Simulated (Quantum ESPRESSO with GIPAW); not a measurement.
# ZnF₂: ¹⁹F shift tensor and powder pattern

ZnF₂ (space group Pbcn, No. 60). Shieldings were computed by the GIPAW method with PBEsol in Quantum ESPRESSO, after the atoms had been relaxed in the given cell. Shifts (zero: CFCl₃) follow from the shieldings by a line fitted to 13 measured values of other solids, which scatter about it by 7.2 ppm. The plot shows what the F site would give in a powder that doesn't spin, from the shielding tensor alone; couplings to other nuclei are left out, and 0.52 ppm of broadening is added. The tensor is scaled by the slope of the line, as the shift is.

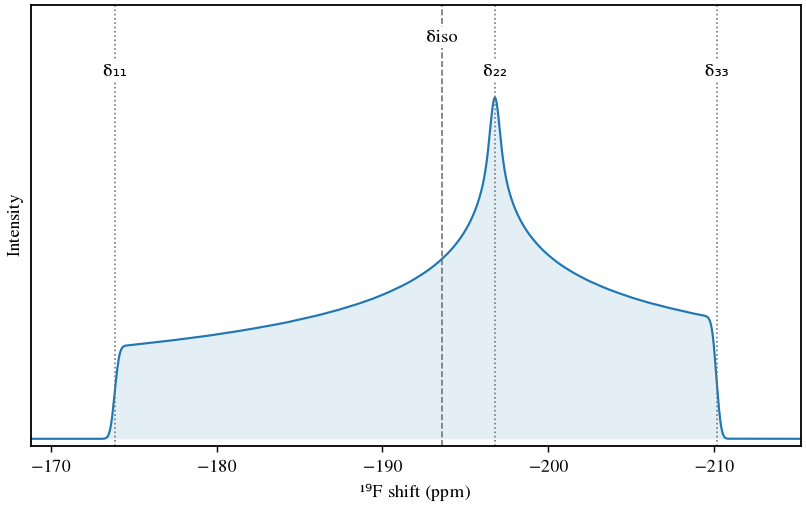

## Read from the plot

1. At which shifts do the tensor's principal values lie?
2. Where would the line stand under fast magic-angle spinning?
3. How large is the span?

## Answers

1. −173.9, −196.8 and −210.1 ppm: the two ends and the peak between them.
2. At their mean, −193.6 ppm.
3. 36.2 ppm.

Each F atom has three Zn at 1.99 to 2.08 Å. NMR of ZnF₂ has been measured on another structure (P4₂/mnm).

Wall times in the study that this comes from, which may hold more runs than are used here (PBEsol, ZnF2, 12 atoms, k-mesh 5×4×5, cutoff 55 Ry), all on 4 MPI ranks of Arm Neoverse V2, shared host:

| program | run | wall time |
| --- | --- | --- |
| Quantum ESPRESSO's pw.x | SCF | 67 s |
| Quantum ESPRESSO's gipaw.x | NMR shieldings | 15 min |

Each time is that of one step. Some steps read the files of earlier runs, which need not all be listed here.

[This study's Quantum ESPRESSO runs used a patched development version (8.0dev).]
